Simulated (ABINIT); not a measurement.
Phonon calculation, with input and output: AlFe (part 1 of 4)

- system: AlFe (Pm-3m, 2 atoms in the cell)
- method: Kohn-Sham DFT of a periodic cell, PBEsol, unnamed-code PAW PBE default generated set, frozen core, spin-polarised (ABINIT 10.8.3)

The structure derives from an entry of the Crystallography Open Database.

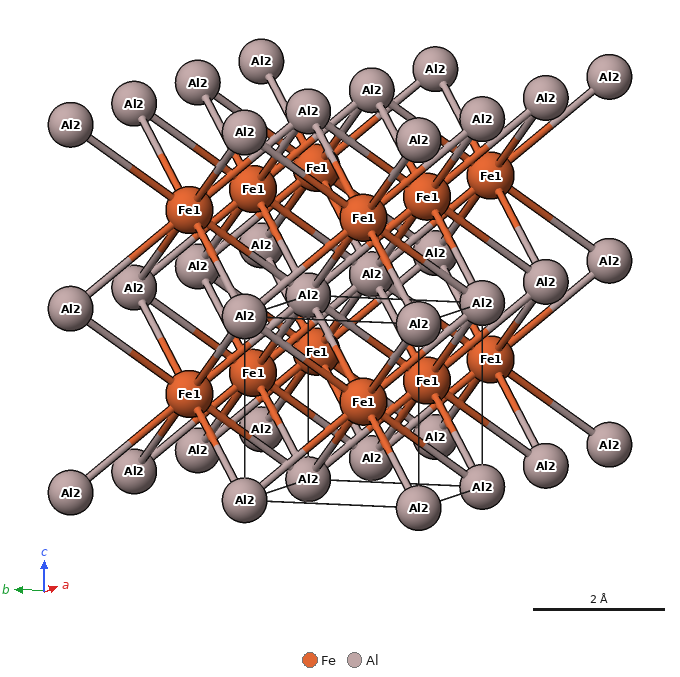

Fig. 1: The structure as given in the input (ball-and-stick view of the cell of the calculation, repeated 3 × 2 × 2, seen at an oblique angle; atoms are numbered from 1 in the order of the input). An atom can appear more than once, as a periodic image.

Input
```
# Datasets
ndtset 2

# Pseudopotentials
pp_dirpath "./"
pseudos "Fe.GGA_PBE-dft.xml, Al.GGA_PBE-dft.xml"

# Structure
acell 5.3785519697 5.3785519697 5.3785519697
rprim
     1.0000000000     0.0000000000     0.0000000000
     0.0000000000     1.0000000000     0.0000000000
     0.0000000000     0.0000000000     1.0000000000
ntypat 2
znucl 26 13
natom 2
typat 1 2
chkprim 0
chksymtnons 0
tolsym 1.0e-6
xred
            1/2            1/2            1/2
            0.0            0.0            0.0

# Plane-wave basis
ecut 15.4
pawecutdg 30.8
pawxcdev 0
pawovlp 30
ecutsm 0.5

# k points
ngkpt 12 12 12
nshiftk 1
shiftk 0.0 0.0 0.0

# Exchange and correlation
ixc -116133

# Bands and occupations
nband 19
occopt 4
tsmear 0.00499791

# Spin
nsppol 2
spinat
     0.0000000000     0.0000000000     3.0000000000
     0.0000000000     0.0000000000     0.0000000000

# SCF cycle
nstep 80

# Output
prteig 0
prtebands 0
prtwf 0
prtden 0
prtpot 0

# Dataset 1: ground state
kptopt1 1
tolvrs1 1.0e-11
prtwf1 1
tolwfr1 1.0e-14
nbdbuf1 4
nline1 6

# Dataset 2: response at q = 0 to atomic displacements
rfphon2 1
rfatpol2 1 2
rfdir2 1 1 1
getwfk2 1
kptopt2 2
nqpt2 1
qpt2 0.0 0.0 0.0
tolvrs2 1.0e-8
```

File mrgddb.in
```
merged_DDB
AlFe
2
runo_DS1_DDB
runo_DS2_DDB
```

File anaddb.abi
```
ddb_filepath "merged_DDB"
output_file "anaddb.abo"
outdata_prefix "ana"
asr 1
chneut 0
dipdip 0
dieflag 0
enunit 0
eivec 1
nph1l 1
qph1l 0.0 0.0 0.0 1.0
```

Launched with:
```bash
abinit run.abi > log 2>&1
mrgddb < mrgddb.in > mrgddb.log 2>&1
anaddb anaddb.abi > anaddb.log 2>&1
```

What the program printed
```
.Version 10.8.3 of ABINIT
 DATASET    1 : space group Pm -3 m (#221); Bravais cP (primitive cubic)
================================================================================
 Values of the parameters that define the memory need for DATASET  1.
     intxc =       0    ionmov =       0      iscf =      17    lmnmax =      31
     lnmax =       9     mgfft =      20  mpssoang =       4    mqgrid =    3001
     natom =       2  nloc_mem =       2    nspden =       2   nspinor =       1
    nsppol =       2      nsym =      48    n1xccc =       1    ntypat =       2
    occopt =       4   xclevel =       2
       mpw =         461          nfft =        8000          nkpt =          84
 PAW method is used; the additional fine FFT grid is defined by:
   mgfftf=        30    nfftf =     27000
================================================================================
================================================================================

 DATASET    2 : space group Pm -3 m (#221); Bravais cP (primitive cubic)
================================================================================
 Values of the parameters that define the memory need for DATASET  2 (RF).
     intxc =       0      iscf =       7    lmnmax =      31     lnmax =       9
     mgfft =      20  mpssoang =       4    mqgrid =    3001     natom =       2
  nloc_mem =       2    nspden =       2   nspinor =       1    nsppol =       2
      nsym =      48    n1xccc =       1    ntypat =       2    occopt =       4
   xclevel =       2
      nfft =        8000          nkpt =         868
================================================================================
================================================================================

--------------------------------------------------------------------------------
------------- Echo of variables that govern the present computation ------------
--------------------------------------------------------------------------------
 -outvars: echo values of preprocessed input variables --------
            acell      5.3785519697E+00  5.3785519697E+00  5.3785519697E+00 Bohr
              amu      5.58470000E+01  2.69815390E+01
          chkprim           0
      chksymtnons           0
             ecut      1.54000000E+01 Hartree
           ecutsm      5.00000000E-01 Hartree
           getwfk1          0
           getwfk2          1
             iscf1         17
             iscf2          7
                       outvar_i_n : Printing only first  50 k-points.
              ixc     -116133
           jdtset        1    2
                       outvar_i_n : Printing only first  50 k-points.
           kptopt1          1
           kptopt2          2
         kptrlatt       12    0    0      0   12    0      0    0   12
          kptrlen      6.45426236E+01
            natom           2
            nband1         19
            nband2         19
           nbdbuf1          4
           nbdbuf2          2
           ndtset           2
            ngfft          20      20      20
          ngfftdg          30      30      30
             nkpt1         84
             nkpt2        868
            nline1          6
            nline2          4
             nqpt1          0
             nqpt2          1
           nspden           2
           nsppol           2
            nstep          80
             nsym          48
           ntypat           2
                       prtocc : prtvol=0, do not print more k-points.
                       1.000000  1.000000  1.000000  1.000000  1.000000  1.000000
                       1.000000  1.000000  1.000000  1.000000  0.000000  0.000000
                       0.000000  0.000000  0.000000  0.000000  0.000000  0.000000
                       0.000000
                       1.000000  1.000000  1.000000  1.000000  1.000000  1.000000
                       1.000000  1.000000  1.000000  1.000000  0.000000  0.000000
                       0.000000  0.000000  0.000000  0.000000  0.000000  0.000000
                       0.000000
                       1.000000  1.000000  1.000000  1.000000  1.000000  1.000000
                       1.000000  1.000000  1.000000  1.000000  0.000000  0.000000
                       0.000000  0.000000  0.000000  0.000000  0.000000  0.000000
                       0.000000
                       1.000000  1.000000  1.000000  1.000000  1.000000  1.000000
                       1.000000  1.000000  1.000000  1.000000  0.000000  0.000000
                       0.000000  0.000000  0.000000  0.000000  0.000000  0.000000
                       0.000000
                       1.000000  1.000000  1.000000  1.000000  1.000000  1.000000
                       1.000000  1.000000  1.000000  1.000000  0.000000  0.000000
                       0.000000  0.000000  0.000000  0.000000  0.000000  0.000000
                       0.000000
                       1.000000  1.000000  1.000000  1.000000  1.000000  1.000000
                       1.000000  1.000000  1.000000  1.000000  0.000000  0.000000
                       0.000000  0.000000  0.000000  0.000000  0.000000  0.000000
                       0.000000
                       1.000000  1.000000  1.000000  1.000000  1.000000  1.000000
                       1.000000  1.000000  1.000000  1.000000  0.000000  0.000000
                       0.000000  0.000000  0.000000  0.000000  0.000000  0.000000
                       0.000000
                       1.000000  1.000000  1.000000  1.000000  1.000000  1.000000
                       1.000000  1.000000  1.000000  1.000000  0.000000  0.000000
                       0.000000  0.000000  0.000000  0.000000  0.000000  0.000000
                       0.000000
                       1.000000  1.000000  1.000000  1.000000  1.000000  1.000000
                       1.000000  1.000000  1.000000  1.000000  0.000000  0.000000
                       0.000000  0.000000  0.000000  0.000000  0.000000  0.000000
                       0.000000
                       1.000000  1.000000  1.000000  1.000000  1.000000  1.000000
                       1.000000  1.000000  1.000000  1.000000  0.000000  0.000000
                       0.000000  0.000000  0.000000  0.000000  0.000000  0.000000
                       0.000000
                       1.000000  1.000000  1.000000  1.000000  1.000000  1.000000
                       1.000000  1.000000  1.000000  1.000000  0.000000  0.000000
                       0.000000  0.000000  0.000000  0.000000  0.000000  0.000000
                       0.000000
                       1.000000  1.000000  1.000000  1.000000  1.000000  1.000000
                       1.000000  1.000000  1.000000  1.000000  0.000000  0.000000
                       0.000000  0.000000  0.000000  0.000000  0.000000  0.000000
                       0.000000
                       1.000000  1.000000  1.000000  1.000000  1.000000  1.000000
                       1.000000  1.000000  1.000000  1.000000  0.000000  0.000000
                       0.000000  0.000000  0.000000  0.000000  0.000000  0.000000
                       0.000000
                       1.000000  1.000000  1.000000  1.000000  1.000000  1.000000
                       1.000000  1.000000  1.000000  1.000000  0.000000  0.000000
                       0.000000  0.000000  0.000000  0.000000  0.000000  0.000000
                       0.000000
                       1.000000  1.000000  1.000000  1.000000  1.000000  1.000000
                       1.000000  1.000000  1.000000  1.000000  0.000000  0.000000
                       0.000000  0.000000  0.000000  0.000000  0.000000  0.000000
                       0.000000
                       1.000000  1.000000  1.000000  1.000000  1.000000  1.000000
                       1.000000  1.000000  1.000000  1.000000  0.000000  0.000000
                       0.000000  0.000000  0.000000  0.000000  0.000000  0.000000
                       0.000000
                       1.000000  1.000000  1.000000  1.000000  1.000000  1.000000
                       1.000000  1.000000  1.000000  1.000000  0.000000  0.000000
                       0.000000  0.000000  0.000000  0.000000  0.000000  0.000000
                       0.000000
                       1.000000  1.000000  1.000000  1.000000  1.000000  1.000000
                       1.000000  1.000000  1.000000  1.000000  0.000000  0.000000
                       0.000000  0.000000  0.000000  0.000000  0.000000  0.000000
                       0.000000
                       1.000000  1.000000  1.000000  1.000000  1.000000  1.000000
                       1.000000  1.000000  1.000000  1.000000  0.000000  0.000000
                       0.000000  0.000000  0.000000  0.000000  0.000000  0.000000
                       0.000000
                       1.000000  1.000000  1.000000  1.000000  1.000000  1.000000
                       1.000000  1.000000  1.000000  1.000000  0.000000  0.000000
                       0.000000  0.000000  0.000000  0.000000  0.000000  0.000000
                       0.000000
                       1.000000  1.000000  1.000000  1.000000  1.000000  1.000000
                       1.000000  1.000000  1.000000  1.000000  0.000000  0.000000
                       0.000000  0.000000  0.000000  0.000000  0.000000  0.000000
                       0.000000
                       1.000000  1.000000  1.000000  1.000000  1.000000  1.000000
                       1.000000  1.000000  1.000000  1.000000  0.000000  0.000000
                       0.000000  0.000000  0.000000  0.000000  0.000000  0.000000
                       0.000000
                       1.000000  1.000000  1.000000  1.000000  1.000000  1.000000
                       1.000000  1.000000  1.000000  1.000000  0.000000  0.000000
                       0.000000  0.000000  0.000000  0.000000  0.000000  0.000000
                       0.000000
                       1.000000  1.000000  1.000000  1.000000  1.000000  1.000000
                       1.000000  1.000000  1.000000  1.000000  0.000000  0.000000
                       0.000000  0.000000  0.000000  0.000000  0.000000  0.000000
                       0.000000
                       1.000000  1.000000  1.000000  1.000000  1.000000  1.000000
                       1.000000  1.000000  1.000000  1.000000  0.000000  0.000000
                       0.000000  0.000000  0.000000  0.000000  0.000000  0.000000
                       0.000000
                       1.000000  1.000000  1.000000  1.000000  1.000000  1.000000
                       1.000000  1.000000  1.000000  1.000000  0.000000  0.000000
                       0.000000  0.000000  0.000000  0.000000  0.000000  0.000000
                       0.000000
                       1.000000  1.000000  1.000000  1.000000  1.000000  1.000000
                       1.000000  1.000000  1.000000  1.000000  0.000000  0.000000
                       0.000000  0.000000  0.000000  0.000000  0.000000  0.000000
                       0.000000
                       1.000000  1.000000  1.000000  1.000000  1.000000  1.000000
                       1.000000  1.000000  1.000000  1.000000  0.000000  0.000000
                       0.000000  0.000000  0.000000  0.000000  0.000000  0.000000
                       0.000000
                       1.000000  1.000000  1.000000  1.000000  1.000000  1.000000
                       1.000000  1.000000  1.000000  1.000000  0.000000  0.000000
                       0.000000  0.000000  0.000000  0.000000  0.000000  0.000000
                       0.000000
                       1.000000  1.000000  1.000000  1.000000  1.000000  1.000000
                       1.000000  1.000000  1.000000  1.000000  0.000000  0.000000
                       0.000000  0.000000  0.000000  0.000000  0.000000  0.000000
                       0.000000
                       1.000000  1.000000  1.000000  1.000000  1.000000  1.000000
                       1.000000  1.000000  1.000000  1.000000  0.000000  0.000000
                       0.000000  0.000000  0.000000  0.000000  0.000000  0.000000
                       0.000000
                       1.000000  1.000000  1.000000  1.000000  1.000000  1.000000
                       1.000000  1.000000  1.000000  1.000000  0.000000  0.000000
                       0.000000  0.000000  0.000000  0.000000  0.000000  0.000000
                       0.000000
                       1.000000  1.000000  1.000000  1.000000  1.000000  1.000000
                       1.000000  1.000000  1.000000  1.000000  0.000000  0.000000
                       0.000000  0.000000  0.000000  0.000000  0.000000  0.000000
                       0.000000
                       1.000000  1.000000  1.000000  1.000000  1.000000  1.000000
                       1.000000  1.000000  1.000000  1.000000  0.000000  0.000000
                       0.000000  0.000000  0.000000  0.000000  0.000000  0.000000
                       0.000000
                       1.000000  1.000000  1.000000  1.000000  1.000000  1.000000
                       1.000000  1.000000  1.000000  0.000000  0.000000  0.000000
                       0.000000  0.000000  0.000000  0.000000  0.000000  0.000000
                       0.000000
                       1.000000  1.000000  1.000000  1.000000  1.000000  1.000000
                       1.000000  1.000000  1.000000  0.000000  0.000000  0.000000
                       0.000000  0.000000  0.000000  0.000000  0.000000  0.000000
                       0.000000
                       1.000000  1.000000  1.000000  1.000000  1.000000  1.000000
                       1.000000  1.000000  1.000000  0.000000  0.000000  0.000000
                       0.000000  0.000000  0.000000  0.000000  0.000000  0.000000
                       0.000000
                       1.000000  1.000000  1.000000  1.000000  1.000000  1.000000
```

Run time: the PBEsol phonon run behind this took 17 min (wall time) on one thread of Intel Xeon Platinum 8259CL (Skylake/Cascade Lake). The host was shared, so the time is rough.
